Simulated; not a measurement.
# Soft modes of HfO₂

HfO₂, cubic, space group Fm3̄m (No. 225), a = 5.002 Å. Frequencies computed with LDA from force constants that density-functional perturbation theory gave on 4 × 4 × 4 wavevectors (a plane-wave cutoff of 420 eV and 8 × 8 × 8 k-points), at the computed lattice constants.

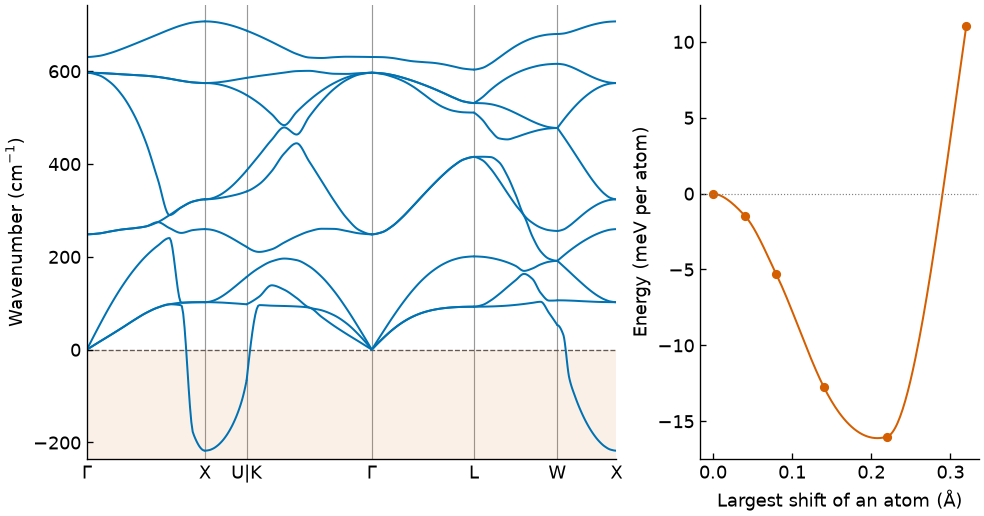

What lies below zero in the plot are imaginary frequencies. One branch dips below zero; the softest mode has 218i cm⁻¹, at X. A static lattice of this kind isn't a minimum of the energy with LDA: displacing the atoms along the softest mode lowers it. In it O has 100 % of the kinetic energy. The right-hand panel shows the energy as the atoms are moved along this pattern in the fixed cell: it falls to −16.0 meV per atom at a shift of about 0.22 Å and then rises again, one side of a double well. Whether the structure survives at higher temperature isn't settled by this: that takes anharmonic calculations.

Pure HfO₂ takes this form only at high temperature.

Measured cost: 87 s on 4 threads of Arm Neoverse V2, shared host (DFPT phonons, LDA, HfO2, 3 atoms, k-mesh 8×8×8, cutoff 420 eV, q-mesh 4×4×4).
